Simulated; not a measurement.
# Ga3Pt2: a Ga atom hops into a vacancy

Aim: the barrier for Ga19 to jump 2.80 Å into the empty Ga site beside it, in a 2×2×1 supercell of Ga3Pt2 with one Ga atom removed. The band relaxes its own ends first.

All numbers below are computed with an electronic-structure code (DFT PBE, plane waves, PAW, scalar-relativistic, no spin polarisation).

## (1) The structure to begin with

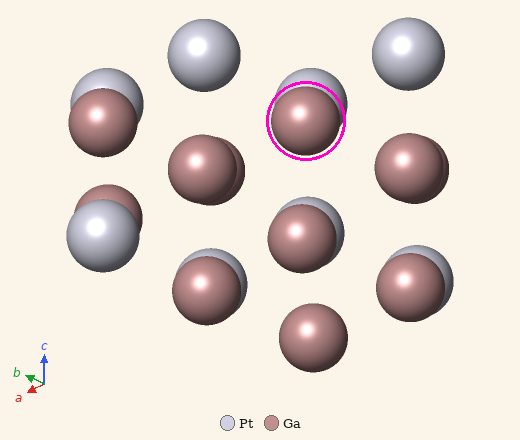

The starting structure, seen from a free direction (platinum light grey, gallium pink). Each atom of the cell is drawn once, at one copy chosen for all pictures, so bonds across the cell's faces may be missing. Ringed: Ga19.

The empty site lies at (4.22, 4.93, 1.92) Å, and Ga19 starts at (2.10, 6.17, 3.26) Å. All atoms were shaken by about 0.02 Å to break the symmetry.

Structure file:

```xyz
19
Lattice="8.4820 0.0000 0.0000 -4.2410 7.3456 0.0000 0.0000 0.0000 5.1957" Properties=species:S:1:pos:R:3 pbc="T T T"
Pt   -0.0186    2.4561    0.8348
Pt    2.1140    1.2233    4.3734
Ga    0.0270   -0.0034   -0.0056
Ga   -0.0060    2.4483    3.2768
Ga    2.1281    1.1898    1.9155
Pt   -2.1362    6.1347    0.8133
Pt    0.0016    4.8795    4.3460
Ga   -2.1141    3.7151    0.0031
Ga   -2.1313    6.1366    3.2673
Ga   -0.0205    4.8748    1.8938
Pt    4.2301    2.4218    0.8466
Pt    6.3517    1.2059    4.3582
Ga    4.2431    0.0300    0.0283
Ga    4.2372    2.4732    3.2627
Ga    6.3855    1.2312    1.9104
Pt    2.1125    6.1151    0.8532
Pt    4.2295    4.9147    4.3302
Ga    2.1255    3.6973    0.0106
Ga    2.1031    6.1729    3.2630
```

## (2) Nudged elastic band

crystal.atoms is the first end and neb.final_atoms the second, which differs in Ga19 alone.

input.yaml

```yaml
crystal:
  lattice:
    - [8.48198067, 1.54e-06, 0.0]
    - [-4.24099, 7.34561092, 0.0]
    - [0.0, 0.0, 5.195714]
  atoms:
    - { symbol: Pt, position: [0.16498364, 0.33435856, 0.16067129] }
    - { symbol: Pt, position: [0.33250768, 0.16653568, 0.84172526] }
    - { symbol: Ga, position: [0.00294964, -0.00046309, -0.00107616] }
    - { symbol: Ga, position: [0.16594313, 0.33329553, 0.63066565] }
    - { symbol: Ga, position: [0.33188564, 0.16197325, 0.36866322] }
    - { symbol: Pt, position: [0.16572438, 0.8351508, 0.15653288] }
    - { symbol: Pt, position: [0.33232919, 0.66428073, 0.83645871] }
    - { symbol: Ga, position: [0.00363893, 0.50576189, 0.00059899] }
    - { symbol: Ga, position: [0.1664328, 0.83541464, 0.62885291] }
    - { symbol: Ga, position: [0.3294059, 0.66363531, 0.36448728] }
    - { symbol: Pt, position: [0.66356074, 0.32969361, 0.16294927] }
    - { symbol: Pt, position: [0.83093261, 0.16416453, 0.83880637] }
    - { symbol: Ga, position: [0.50228655, 0.00408312, 0.00545463] }
    - { symbol: Ga, position: [0.66789865, 0.33669154, 0.62796268] }
    - { symbol: Ga, position: [0.83663403, 0.16761548, 0.36767959] }
    - { symbol: Pt, position: [0.6652988, 0.83247974, 0.16420578] }
    - { symbol: Pt, position: [0.8331801, 0.66906952, 0.8334193] }
    - { symbol: Ga, position: [0.50225197, 0.50332811, 0.00204415] }
    - { symbol: Ga, position: [0.66812428, 0.84035736, 0.62800804] }
kpoints:
  mp_grid: { grid: [2, 2, 3] }
magnetization:
  spin_polarized: false
scf:
  occupations: { method: fermi_dirac, width: 0.1 }
hamiltonian:
  pseudopotentials: { kind: paw }
  xc: pbe
basis:
  ecutwfc: 420
neb:
  images: 3
  relax_end_points: true
  climbing: true
  f_tol: 0.1
  max_iterations: 40
  order_check: false
  final_atoms:
    - { symbol: Pt, position: [0.16498364, 0.33435856, 0.16067129] }
    - { symbol: Pt, position: [0.33250768, 0.16653568, 0.84172526] }
    - { symbol: Ga, position: [0.00294964, -0.00046309, -0.00107616] }
    - { symbol: Ga, position: [0.16594313, 0.33329553, 0.63066565] }
    - { symbol: Ga, position: [0.33188564, 0.16197325, 0.36866322] }
    - { symbol: Pt, position: [0.16572438, 0.8351508, 0.15653288] }
    - { symbol: Pt, position: [0.33232919, 0.66428073, 0.83645871] }
    - { symbol: Ga, position: [0.00363893, 0.50576189, 0.00059899] }
    - { symbol: Ga, position: [0.1664328, 0.83541464, 0.62885291] }
    - { symbol: Ga, position: [0.3294059, 0.66363531, 0.36448728] }
    - { symbol: Pt, position: [0.66356074, 0.32969361, 0.16294927] }
    - { symbol: Pt, position: [0.83093261, 0.16416453, 0.83880637] }
    - { symbol: Ga, position: [0.50228655, 0.00408312, 0.00545463] }
    - { symbol: Ga, position: [0.66789865, 0.33669154, 0.62796268] }
    - { symbol: Ga, position: [0.83663403, 0.16761548, 0.36767959] }
    - { symbol: Pt, position: [0.6652988, 0.83247974, 0.16420578] }
    - { symbol: Pt, position: [0.8331801, 0.66906952, 0.8334193] }
    - { symbol: Ga, position: [0.50225197, 0.50332811, 0.00204415] }
    - { symbol: Ga, position: [0.83274122, 0.67121153, 0.36873339] }
```

Command:

```bash
$ dft run input.yaml --threads 4 --pin off --max-ram 8192MiB --backend cpu --events-out ev --progress --plain --runs-dir out
```

Output, shortened:

```text
Warning: neb: disabling space-group detection — the band's intermediate images generally break the endpoint symmetry, so no spatial operation reduces the k-mesh or symmetrises the density, except that a semilocal band can use its path's symmetry ahead of convergence; time reversal is [...]
Warning: RAYON_NUM_THREADS=4 ignored (pool sized by the plan → 4); use --threads N
[...]
Pseudopotentials: kind: paw
Pseudopotential: Pt, paw, valence charge 18, recommended cutoff 420 eV (normal), Pt.paw
Pseudopotential: Ga, paw, valence charge 13, recommended cutoff 420 eV (normal), Ga.paw
Functional definition: PBE
[...]
parallel-image band execution: 3 concurrent image workers
NEB image 0
Crystal: 19 atoms, lattice volume = 323.721 Å³
Basis set: ecut = 420 eV, 6347 PW (Γ), exchange–correlation on 120×120×72 points (8 copies of the dense FFT grid, shifted against one another)
Bands: 173, of which v1, the nominal top of the filled ones, is band 144 counted from 1 (143 counted from 0)
Symmetry: 1 space group operations
k-points: 8 of 12 (time reversal used)
[...]
SCF iter   1: F=—  HF=-141807.331723 eV  |F-HF|=—  |Δ(HF+E_count)|=         —  Δρ=4.24e-3  dr2=8.44e-2  ethr=1.77e-3  ⟨swp⟩=5.5  Hψ=4753  notcnv=0  defer=59
[...]
NSCF: frozen V_eff on 8 k-points
NEB image 4
[...]
NSCF: frozen V_eff on 8 k-points
NEB end point (image 0): max|allowed force component| = 8.196e-1 eV/Å (the criterion of neb.relax_end_points is 2.000e-2)
NEB end point (image 4): max|allowed force component| = 9.881e-1 eV/Å (the criterion of neb.relax_end_points is 2.000e-2)
NEB image 0, for its relaxation
[...]
NEB image 0, for its relaxation
[...]
NEB image 0, for its relaxation
[...]
NEB image 0, for its relaxation
[...]
NEB image 0, for its relaxation
[...]
NEB image 0
[...]
SCF iter   1: F=—  HF=-141808.015586 eV  |F-HF|=—  |Δ(HF+E_count)|=         —  Δρ=3.81e-6  dr2=3.33e-8  ethr=1.16e-11  ⟨swp⟩=1.9  Hψ=3960  notcnv=0
```

## (3) The output, continued

Output, continued, shortened:

```text
SCF iter   2: F=-141808.015585 eV  HF=-141808.015585 eV  |F-HF|=6.87e-8  |Δ(HF+E_count)|=   4.90e-7  Δρ=3.35e-6  dr2=3.52e-8  ethr=1.16e-11  ⟨swp⟩=4.0  Hψ=4619  notcnv=0
[...]
NSCF: frozen V_eff on 8 k-points
NEB end point (image 0): relaxed in 32 SCF iterations, 0.695966 eV lower, largest move of an atom 0.477 Å; not tested for a saddle point
NEB image 4, for its relaxation
[...]
NEB image 4, for its relaxation
[...]
NEB image 4, for its relaxation
[...]
NEB image 4, for its relaxation
[...]
NEB image 4, for its relaxation
[...]
NEB image 4
[...]
NSCF: frozen V_eff on 8 k-points
NEB end point (image 4): relaxed in 33 SCF iterations, 0.749196 eV lower, largest move of an atom 0.442 Å; not tested for a saddle point
NEB image 1
[...]
NEB image 2
[...]
NEB image 3
[...]
NEB iter   1: max|band force component| = 1.295e0 eV/Å  barrier→ = 0.4691 eV  barrier← = 0.4691 eV  Δτ_max = 0.0835 Å  (41 SCF iters)
[...]
NEB iter   2: max|band force component| = 1.981e-1 eV/Å  barrier→ = 0.2946 eV  barrier← = 0.2946 eV  CI = image 2  Δτ_max = 0.0280 Å  (21 SCF iters)
NEB image 1
[...]
SCF iter   3: F=—  HF=-141807.861983 eV  |F-HF|=—  |Δ(HF+E_count)|=   4.72e-3  Δρ=3.40e-4  dr2=5.43e-4  ethr=5.50e-6  ⟨swp⟩=2.6  Hψ=2587  notcnv=0
```

## (4) The log goes on

The log, continued, shortened:

```text
SCF iter   4: F=—  HF=-141807.861872 eV  |F-HF|=—  |Δ(HF+E_count)|=   1.11e-4  Δρ=9.34e-5  dr2=3.68e-5  ethr=1.89e-7  ⟨swp⟩=2.0  Hψ=2291  notcnv=0
[...]
NEB image 2
[...]
NEB image 3
[...]
SCF iter   7: F=-141807.861216 eV  HF=-141807.861216 eV  |F-HF|=1.51e-9  |Δ(HF+E_count)|=   7.92e-9  Δρ=1.95e-6  dr2=9.94e-9  ethr=3.48e-11  ⟨swp⟩=4.0  Hψ=4876  notcnv=0
[...]
NEB image 1
NSCF: frozen V_eff on 8 k-points
NEB image 3
NSCF: frozen V_eff on 8 k-points
NEB image 2
NSCF: frozen V_eff on 8 k-points
[...]
NEB iter   3: max|band force component| = 5.664e-2 eV/Å  barrier→ = 0.2814 eV  barrier← = 0.2814 eV  CI = image 2  Δτ_max = 0.0000 Å  (21 SCF iters)
SCF converged after 7 iterations
Free energy (F): -141807.734205 eV
[...]
E sigma→0 (E₀):  -141807.644976 eV
Entropy (-TS):   -0.178458 eV (-9.393 meV/atom)
Fermi energy:    14.760078 eV
[...]
--- Forces (eV/Å), atoms counted from 1 ---
[...]
    - { symbol: Ga, position: [0.14479301043560194, 0.8147517386228564, 0.6314210093341902] }
    - { symbol: Ga, position: [0.3550834357748771, 0.6866098485506846, 0.3674012728195608] }
    - { symbol: Pt, position: [0.6553142082836504, 0.31864841489914264, 0.15719034306801216] }
    - { symbol: Pt, position: [0.8444681070192996, 0.18266069509143615, 0.8415453701340057] }
    - { symbol: Ga, position: [0.501915195370071, -0.0013403786748867293, -0.08334447154451102] }
    - { symbol: Ga, position: [0.685896972838046, 0.35582871097168267, 0.6313733986438557] }
    - { symbol: Ga, position: [0.8139712511141378, 0.1455114592195497, 0.3673512693561546] }
    - { symbol: Pt, position: [0.6584958681560288, 0.842050104568851, 0.1257649274642834] }
    - { symbol: Pt, position: [0.8412911652200018, 0.6592712650548442, 0.8729667785266105] }
    - { symbol: Ga, position: [0.5050849502817072, 0.5058552941668936, -0.000702836040849708] }
    - { symbol: Ga, position: [0.7499983485590793, 0.7507949818151388, 0.4993750176750028] }
```

It took 4.5 min on 4 threads of Intel Xeon Platinum 8375C at 2.90GHz (Ice Lake), shared host; peak memory 2.4 GiB.

## (5) The band, image by image

The 3 inner images lie between the fixed ends 0 and 4. Energy is taken from image 0, and the path length is the program's own coordinate along the band.

| image | path (Å) | energy (eV) | Ga19 x y z (Å) | band force (eV/Å) |
| --- | --- | --- | --- | --- |
| 0 | 0.000 | 0.0000 | 2.38 5.98 3.23 | - |
| 1 | 0.607 | 0.1543 | 2.76 5.76 2.93 | 0.056 |
| 2* | 1.214 | 0.2814 | 3.18 5.52 2.59 | 0.048 |
| 3 | 1.820 | 0.1544 | 3.60 5.27 2.26 | 0.057 |
| 4 | 2.427 | 0.0000 | 3.98 5.05 1.96 | - |

The star marks the climbing image.

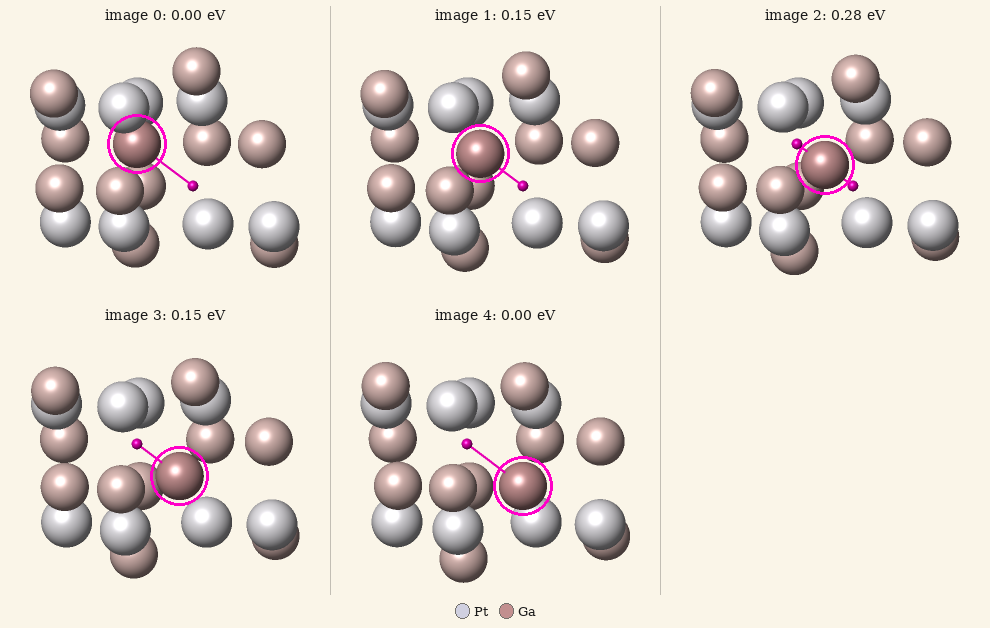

Snapshots along the band, viewed from a free direction. Ringed: Ga19. The magenta line is the track of the ringed atom over the whole band, with dots at its ends. Each atom of the cell is drawn once, at one copy chosen for all pictures, so bonds across the cell's faces may be missing; the others are paled.

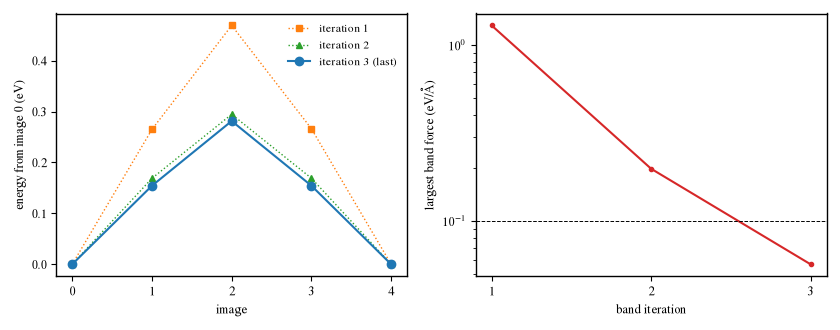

Left: energy of each image for early iterations and the last one (lines only join the points; early values far above the last band run off the scale). Right: the largest band force by iteration, with the threshold dashed.

How the highest energy settled:

| iteration | highest image above image 0 (eV) | largest band force (eV/Å) |
| --- | --- | --- |
| 1 | 0.4691 | 1.295 |
| 2 | 0.2946 | 0.198 |
| 3 | 0.2814 | 0.057 |

The band as a trajectory file:

```xyz
19
Lattice="8.482 0.000 0.000 -4.241 7.346 0.000 0.000 0.000 5.196" Properties=species:S:1:pos:R:3 pbc="T T T" image=0 dE=0.0000
Pt   -0.004    2.454    0.836
Pt    2.068    1.257    4.351
Ga   -0.003   -0.054    0.221
Ga   -0.003    2.454    3.318
Ga    2.190    1.188    1.884
Pt   -2.012    6.191    0.780
Pt   -0.004    4.846    4.351
Ga   -2.175    3.707    0.219
Ga   -2.383    5.978    3.227
Ga   -0.003    4.986    1.884
Pt    4.237    2.325    0.779
Pt    6.407    1.257    4.350
Ga    4.237    0.005   -0.448
Ga    4.239    2.754    3.225
Ga    6.285    1.188    1.883
Pt    2.005    6.191    0.780
Pt    4.238    4.902    4.498
Ga    2.167    3.707    0.217
Ga    2.378    5.979    3.227
19
Lattice="8.482 0.000 0.000 -4.241 7.346 0.000 0.000 0.000 5.196" Properties=species:S:1:pos:R:3 pbc="T T T" image=1 dE=0.1543
Pt    0.008    2.447    0.841
Pt    2.079    1.251    4.356
Ga   -0.012   -0.041    0.096
Ga   -0.021    2.464    3.314
Ga    2.154    1.208    1.890
Pt   -2.026    6.209    0.806
Pt   -0.059    4.828    4.358
Ga   -2.162    3.700    0.360
Ga   -2.288    5.972    3.263
Ga    0.050    5.027    1.890
Pt    4.215    2.327    0.805
Pt    6.394    1.314    4.357
Ga    4.255   -0.005   -0.460
Ga    4.290    2.673    3.263
Ga    6.276    1.121    1.889
Pt    2.015    6.185    0.674
Pt    4.313    4.859    4.520
Ga    2.152    3.708    0.095
Ga    2.757    5.759    2.929
19
Lattice="8.482 0.000 0.000 -4.241 7.346 0.000 0.000 0.000 5.196" Properties=species:S:1:pos:R:3 pbc="T T T" image=2 dE=0.2814
Pt    0.022    2.439    0.840
Pt    2.091    1.244    4.350
Ga   -0.026   -0.033   -0.003
Ga   -0.030    2.469    3.308
Ga    2.143    1.214    1.882
Pt   -2.042    6.209    0.817
Pt   -0.086    4.819    4.373
Ga   -2.150    3.693    0.427
Ga   -2.227    5.985    3.281
Ga    0.100    5.044    1.909
Pt    4.207    2.341    0.817
Pt    6.388    1.342    4.372
Ga    4.263   -0.010   -0.433
Ga    4.309    2.614    3.280
Ga    6.287    1.069    1.909
Pt    2.014    6.185    0.653
Pt    4.340    4.843    4.536
Ga    2.139    3.716   -0.004
Ga    3.177    5.515    2.595
19
Lattice="8.482 0.000 0.000 -4.241 7.346 0.000 0.000 0.000 5.196" Properties=species:S:1:pos:R:3 pbc="T T T" image=3 dE=0.1544
Pt    0.034    2.431    0.834
Pt    2.105    1.236    4.348
Ga   -0.039   -0.026   -0.102
Ga   -0.041    2.475    3.300
Ga    2.134    1.219    1.876
Pt   -2.069    6.200    0.832
Pt   -0.102    4.819    4.384
Ga   -2.142    3.688    0.455
Ga   -2.177    6.001    3.300
Ga    0.160    5.057    1.927
Pt    4.201    2.369    0.832
Pt    6.380    1.355    4.384
Ga    4.275   -0.017   -0.366
Ga    4.319    2.562    3.299
Ga    6.306    1.009    1.926
Pt    2.041    6.169    0.669
Pt    4.339    4.843    4.516
Ga    2.125    3.723   -0.102
Ga    3.598    5.272    2.260
19
Lattice="8.482 0.000 0.000 -4.241 7.346 0.000 0.000 0.000 5.196" Properties=species:S:1:pos:R:3 pbc="T T T" image=4 dE=0.0000
Pt    0.044    2.425    0.840
Pt    2.116    1.229    4.353
Ga   -0.055   -0.025   -0.227
Ga   -0.077    2.495    3.308
Ga    2.116    1.229    1.870
Pt   -2.125    6.182    0.840
Pt   -0.114    4.838    4.409
Ga   -2.125    3.677    0.444
Ga   -2.124    6.041    3.307
Ga    0.258    5.052    1.963
Pt    4.188    2.425    0.839
Pt    6.357    1.356    4.409
Ga    4.288   -0.025   -0.226
Ga    4.310    2.495    3.307
Ga    6.359    0.927    1.962
Pt    2.117    6.126    0.692
Pt    4.347    4.838    4.409
Ga    2.117    3.736   -0.226
Ga    3.977    5.053    1.962
```

## (6) What came out

| quantity | value |
| --- | --- |
| relaxation of the ends | 0.696 eV lower, moves up to 0.48 Å; 0.749 eV lower, moves up to 0.44 Å |
| barrier forwards | 0.28 eV |
| barrier backwards | 0.28 eV |
| second end relative to first | 0.000 eV |
| highest image | 2 of 0 to 4, climbing |
| band iterations | 3 |

The top lies 0.28 eV above the first end, or 11 kT at room temperature; with a typical attempt rate of 10^13 per second that is roughly 10^8 events a second. Both ends agree in energy to 1 meV. The input switches the test of curvatures off, so the top was not shown to be a first-order saddle. The top still moved by 13 meV in the last iteration, which bounds the digits to trust. The cell of 19 atoms is small, so the barrier is not converged with size.
